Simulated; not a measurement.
# AlN2H (triplet): correlated methods under varied settings at a displaced geometry (v1)

What do other methods and options give for AlN2H (triplet) at this geometry, and how long do they take?

Computed with an electronic-structure code, Gaussian basis. Level: the settings change from run to run.

26 further runs of the same task are left out: 6 for a known fault of the program, 12 that didn't finish, 8 set aside as unsound or not needed.

## (1) The system

The geometry is a PBE0/def2-TZVP stationary point (not a proven minimum) with its atoms shifted at random (size 0.040 Å).

4 atoms, charge 0, spin multiplicity 3.

Atoms are counted from 1 here; the program's logs count them from 0.

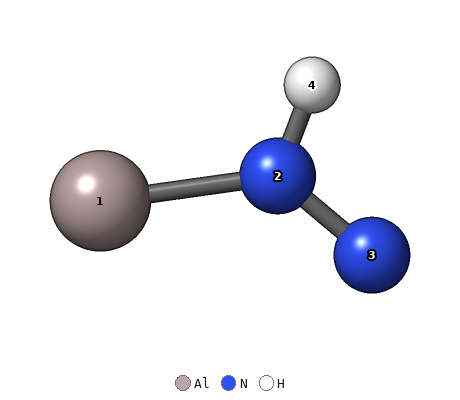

The structure; aluminium light grey, nitrogen blue, hydrogen white; atoms are numbered from 1 in the order of the file.

## (2) MP2 on ROHF/cc-pVDZ

File in.yaml:

```yaml
crystal:
  periodic: [false, false, false]
  atoms:
    - {symbol: Al, position_ang: [-0.010578, -0.085675, 1.220133]}
    - {symbol: N, position_ang: [-0.011411, 0.390874, -0.604141]}
    - {symbol: N, position_ang: [0.036553, -0.325489, -1.684533]}
    - {symbol: H, position_ang: [-0.066224, 1.384813, -0.857496]}
basis:
  gaussian: {orbitals: cc-pVDZ}
magnetization: {spin_polarized: false, initial_magnetization: 2}
correlation: {method: mp2, electrons: valence}
accuracy: high
output: {forces: true}
```

Run with:

```
dft run in.yaml --threads 1 --pin off --events-out ev --progress --plain --max-ram 2393MiB
```

The log of the run:

```text
Functional definition: HF
  name "HF"
  cite "Fock, Z. Phys. 61, 126 (1930) doi:10.1007/BF01340294"
  parent pbe
  exchange = exact_x
  correlation = 0
1122 factors; integrals over basis functions are off by at most 3.3e-9 eV
mean field evaluation 1: about -9557.1586 eV, gradient 2.1e1 eV
mean field evaluation 2: about -9557.2617 eV, gradient 2.1e1 eV
mean field evaluation 4: about -9559.8581 eV, gradient 6.8e0 eV
mean field evaluation 8: about -9560.4119 eV, gradient 4.7e-1 eV
mean field evaluation 16: about -9560.4172 eV, gradient 2.6e-6 eV
mean field evaluation 32: about -9557.7102 eV, gradient 1.6e-1 eV
mean field -9560.41715601 eV, -351.3388501999 hartree, gradient 5.2e-8 eV, S^2 2.000000; 2 other end points of the search recorded, 0 dependent functions left out
mean field evaluation 64: about -9560.6876 eV, gradient 2.7e-2 eV
7 core orbitals not correlated: weight in the atoms' cores, before any rotation towards them, 1.000 or more for the frozen orbitals, at most 0.000 for the correlated occupied ones
reference -9560.41715601 eV, -351.3388501999 hartree; 8, 6 occupied and 36, 38 virtual orbitals, 1122 factors
second order -8.73088751 eV of doubles, -0.16616522 eV of singles
the calculation of the forces begins
Total energy: -9569.31420873 eV, -351.6658108569 hartree
Atom 0 at    -0.010578    -0.085675     1.220133 Å, force     0.005854    -0.122347     0.240228 eV/Å
Atom 1 at    -0.011411     0.390874    -0.604141 Å, force    -0.060815     0.833488     0.862419 eV/Å
Atom 2 at     0.036553    -0.325489    -1.684533 Å, force     0.074915    -1.120546    -1.224435 eV/Å
Atom 3 at    -0.066224     1.384813    -0.857496 Å, force    -0.019953     0.409405     0.121788 eV/Å
Dipole moment:    -0.023425     0.345962     0.302850 e Å
```

Run time: 11 s. Hardware: 1 thread of Intel Xeon at 2.50GHz, shared host.

## (3) CCSD on UHF/6-31G

in.yaml: that of step 2 with these lines changed.

```diff
@@ -8,6 +8,4 @@
 basis:
-  gaussian: {orbitals: cc-pVDZ}
-magnetization: {spin_polarized: false, initial_magnetization: 2}
-correlation: {method: mp2, electrons: valence}
-accuracy: high
-output: {forces: true}
+  gaussian: {orbitals: 6-31G}
+magnetization: {spin_polarized: true, initial_magnetization: 2}
+correlation: {method: ccsd, electrons: valence}
```

Launched as before.

The log of the run, cut to the lines that bear on the results:

```text
Functional definition: HF
  name "HF"
  cite "Fock, Z. Phys. 61, 126 (1930) doi:10.1007/BF01340294"
  parent pbe
[...]
439 factors; integrals over basis functions are off by at most 2.6e-4 eV
[...]
mean field -9558.71193645 eV, -351.2761845368 hartree, gradient 9.1e-6 eV, S^2 2.020488; 9 other end points of the search recorded, 0 dependent functions left out
determinant -9558.71193645 eV, -351.2761845368 hartree, with singles and doubles -9564.79476476 eV, -351.4997243540 hartree
determinant -9556.13244178 eV, -351.1813898562 hartree, with singles and doubles -9562.67499497 eV, -351.4218242513 hartree
determinant -9555.85434362 eV, -351.1711699373 hartree, with singles and doubles -9561.62453990 eV, -351.3832207395 hartree
determinant -9555.64940221 eV, -351.1636384793 hartree, with singles and doubles -9562.24449950 eV, -351.4060038344 hartree
determinant -9555.59979379 eV, -351.1618154035 hartree, with singles and doubles -9561.85389330 eV, -351.3916493215 hartree
determinant -9555.45268880 eV, -351.1564093951 hartree, with singles and doubles -9561.74565282 eV, -351.3876715570 hartree
7 core orbitals not correlated: weight in the atoms' cores, before any rotation towards them, 1.000 or more for the frozen orbitals, at most 0.000 for the correlated occupied ones
reference -9558.71193645 eV, -351.2761845368 hartree; 8, 6 occupied and 18, 20 virtual orbitals, 439 factors
second order -5.31180214 eV of doubles, -0.00000000 eV of singles
cycle   1  -6.08277670 eV  change    5.2e-5 eV  update   3.6e-3
[...]
cycle  10  -6.08706200 eV  change   -2.3e-6 eV  update   1.1e-5
Total energy: -9564.79899844 eV, -351.4998799392 hartree
```

Wall time 7.5 s (1 thread of Intel Xeon at 2.50GHz, shared host).

From the report: ⟨S²⟩ of the determinant 2.020 (pure triplet: 2.00); correlation -6.0871 eV; T1 0.034; largest double amplitude 0.11.

## (4) CCSD(T)/def2-SVP

in.yaml: that of step 3 with these lines changed.

```diff
@@ -8,4 +8,6 @@
 basis:
-  gaussian: {orbitals: 6-31G}
-magnetization: {spin_polarized: true, initial_magnetization: 2}
-correlation: {method: ccsd, electrons: valence}
+  gaussian: {orbitals: def2-SVP}
+magnetization: {spin_polarized: false, initial_magnetization: 2}
+hamiltonian: {xc: {name: B3LYP}}
+correlation: {method: ccsd_t, electrons: outside_noble_gas}
+output: {forces: true}
```

Launched as before.

The log of the run, cut to the lines that bear on the results:

```text
Functional definition: B3LYP
  name "B3LYP"
  cite "Stephens, Devlin, Chabalowski & Frisch, J. Phys. Chem. 98, 11623 (1994) doi:10.1021/j100096a001"
  cite "Becke, Phys. Rev. A 38, 3098 (1988) doi:10.1103/PhysRevA.38.3098"
  cite "Lee, Yang & Parr, Phys. Rev. B 37, 785 (1988) doi:10.1103/PhysRevB.37.785"
  cite "Vosko, Wilk & Nusair, Can. J. Phys. 58, 1200 (1980) doi:10.1139/p80-159"
[...]
495 factors; integrals over basis functions are off by at most 1.2e-3 eV
[...]
mean field -9586.25266619 eV, -352.2882876869 hartree, gradient 2.3e-6 eV, S^2 2.000000; 1 other end points of the search recorded, 0 dependent functions left out
[...]
7 core orbitals not correlated: weight in the atoms' cores, before any rotation towards them, 1.000 or more for the frozen orbitals, at most 0.000 for the correlated occupied ones
reference -9554.94215795 eV, -351.1376477324 hartree; 8, 6 occupied and 36, 38 virtual orbitals, 495 factors
second order -9.46878097 eV of doubles, -0.54020852 eV of singles
cycle   1  -9.82848886 eV  change    1.8e-1 eV  update   1.0e-1
[...]
cycle  16  -10.29258639 eV  change   -2.1e-7 eV  update   9.2e-7
perturbative correction -0.35202630 eV, -0.0129367281 hartree
[...]
Total energy: -9565.58677065 eV, -351.5288300338 hartree
Atom 0 at    -0.010578    -0.085675     1.220133 Å, force     0.004410    -0.012144    -0.061820 eV/Å
Atom 1 at    -0.011411     0.390874    -0.604141 Å, force    -0.045180     0.499675     0.788640 eV/Å
Atom 2 at     0.036553    -0.325489    -1.684533 Å, force     0.061399    -0.907819    -0.903420 eV/Å
Atom 3 at    -0.066224     1.384813    -0.857496 Å, force    -0.020629     0.420287     0.176600 eV/Å
Dipole moment:    -0.023404     0.349829     0.283099 e Å
```

It took 28 s on 1 thread of Intel Xeon at 2.50GHz, shared host.

From the report: correlation -10.6446 eV; T1 0.023; largest double amplitude 0.12. The orbitals are Kohn-Sham ones, so correlation energy and T1 don't compare with those on Hartree-Fock orbitals.

## (5) BCCD(T) on UHF/cc-pVDZ

File in.yaml:

```yaml
crystal:
  periodic: [false, false, false]
  atoms:
    - {symbol: Al, position_ang: [-0.010578, -0.085675, 1.220133]}
    - {symbol: N, position_ang: [-0.011411, 0.390874, -0.604141]}
    - {symbol: N, position_ang: [0.036553, -0.325489, -1.684533]}
    - {symbol: H, position_ang: [-0.066224, 1.384813, -0.857496]}
basis:
  gaussian: {orbitals: cc-pVDZ}
magnetization: {spin_polarized: true, initial_magnetization: 2}
hamiltonian: {pseudopotentials: {relativity: scalar}}
correlation: {method: bccd_t, electrons: outside_noble_gas, diis_vectors: 1}
```

Same command.

The log of the run, cut to the lines that bear on the results:

```text
Functional definition: HF
  name "HF"
  cite "Fock, Z. Phys. 61, 126 (1930) doi:10.1007/BF01340294"
  parent pbe
[...]
498 factors; integrals over basis functions are off by at most 1.4e-3 eV
[...]
mean field -9572.93265991 eV, -351.7987864849 hartree, gradient 7.0e-7 eV, S^2 2.032620; 10 other end points of the search recorded, 0 dependent functions left out
determinant -9572.93265991 eV, -351.7987864849 hartree, with singles and doubles -9582.47684536 eV, -352.1495288307 hartree
determinant -9570.64397851 eV, -351.7146789947 hartree, with singles and doubles -9580.45416616 eV, -352.0751967412 hartree
determinant -9570.27064844 eV, -351.7009593677 hartree, with singles and doubles -9579.20711252 eV, -352.0293683653 hartree
determinant -9569.95681609 eV, -351.6894262416 hartree, with singles and doubles -9579.81643691 eV, -352.0517606235 hartree
determinant -9569.79515512 eV, -351.6834853105 hartree, with singles and doubles -9579.40722860 eV, -352.0367224955 hartree
determinant -9569.64135388 eV, -351.6778332193 hartree, with singles and doubles -9579.26869585 eV, -352.0316315110 hartree
7 core orbitals not correlated: weight in the atoms' cores, before any rotation towards them, 1.000 or more for the frozen orbitals, at most 0.000 for the correlated occupied ones
reference -9572.93265991 eV, -351.7987864849 hartree; 8, 6 occupied and 36, 38 virtual orbitals, 498 factors
second order -8.59187226 eV of doubles, -0.00000000 eV of singles
cycle   1  -9.51647359 eV  change    2.8e-2 eV  update   1.4e-2
[...]
cycle  21  -9.51908053 eV  change    6.0e-7 eV  update   9.3e-6
perturbative correction -0.33381811 eV, -0.0122675891 hartree
Total energy: -9582.78555854 eV, -352.1608738312 hartree
Relativity: scalar
```

It took 30 s on 1 thread of Intel Xeon at 2.50GHz, shared host.

From the report: ⟨S²⟩ of the determinant 2.033 (pure triplet: 2.00); correlation -9.8529 eV; largest double amplitude 0.11.

[end of part 1 of 2]
